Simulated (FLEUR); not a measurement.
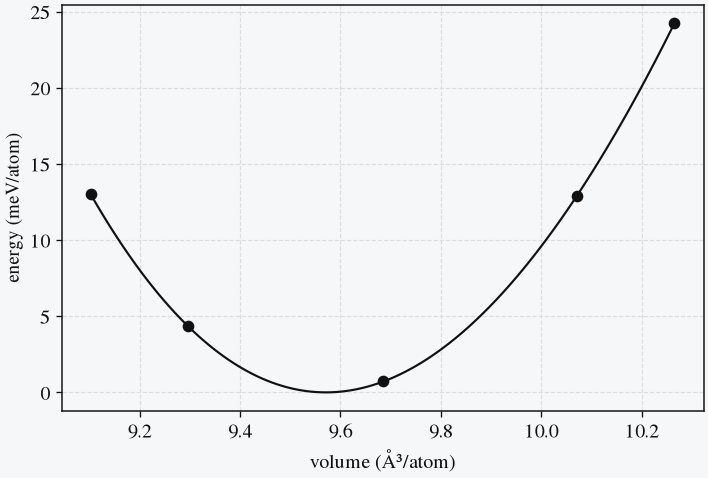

The figure shows the energy against volume for CoO, space group Fm-3m (No. 225).

Starting cell:
```
Co O
1.0
     0.00000    2.13150    2.13150
     2.13150    0.00000    2.13150
     2.13150    2.13150    0.00000
Co O
1 1
Direct
  0.00000 0.00000 0.00000
  0.50000 0.50000 0.50000
```

Computed with FLEUR MaX-R8.1 (later development tree): all-electron LAPW DFT, collinear spins; energies at scaled volumes of the given cell, shape and fractions fixed, counted from the fit's minimum, third-order Birch-Murnaghan fit. Level: PBE, collinear spin.

```json
{"setting": "k mesh", "value": "11×11×11"}
{"setting": "occupations", "value": "Fermi–Dirac"}
{"setting": "smearing width", "value": "0.05 eV"}
{"setting": "potentials", "value": "all electron"}
{"setting": "program settings", "value": "basis FLAPW, kmax 4.78 1/bohr"}
```

Q: Give the fitted equation-of-state parameters.

A: A third-order Birch–Murnaghan fit gives V0 = 9.57 Å³/atom, B0 = 170 GPa and B′ = 3.1.

The computed values:

| volume (Å³/atom) | energy (meV/atom) |
| --- | --- |
| 9.10 | 13.01 |
| 9.30 | 4.33 |
| 9.68 | 0.72 |
| 10.07 | 12.90 |
| 10.27 | 24.23 |
